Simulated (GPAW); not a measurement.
# The band structure of MgSe

MgSe (space group P6₃mc, No. 186), with a = 4.221 Å and c = 6.817 Å. These bands were computed with LDA in GPAW (a plane-wave cutoff of 450 eV). Dots are the computed points. Zero is the top of the valence band.

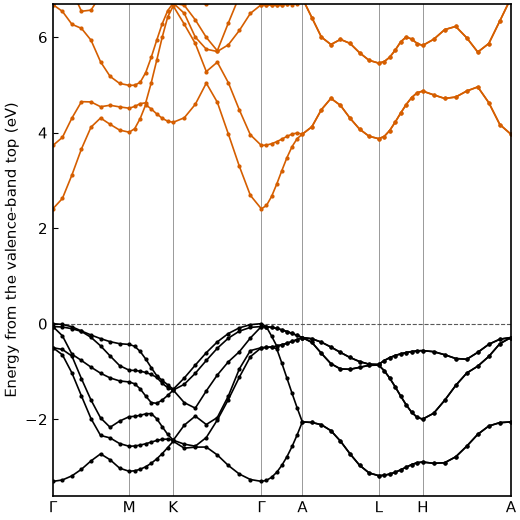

Both band edges lie at Γ on this path. The gap is 2.40 eV and direct on this path, to within 0.01 eV. The top valence bands (6 of them) reach down to −3.3 eV. Gaps from LDA tend to fall short of measured ones, often by a third or more. The run leaves out spin–orbit coupling, which splits some of these bands by up to a few tenths of an eV. This is not the usual form of MgSe, which has the space group Fm3̄m.

Wall times in the study that this comes from, which may hold more runs than are used here (GPAW, LDA, MgSe, 4 atoms, cutoff 450 eV), all on 4 MPI ranks of Arm Neoverse V2, shared host:

| run | k-mesh | wall time |
| --- | --- | --- |
| SCF | 6×6×4 | 6.9 s |
| bands | – | 15 s |

Each time is that of one step. Some steps read the files of earlier runs, which need not all be listed here.
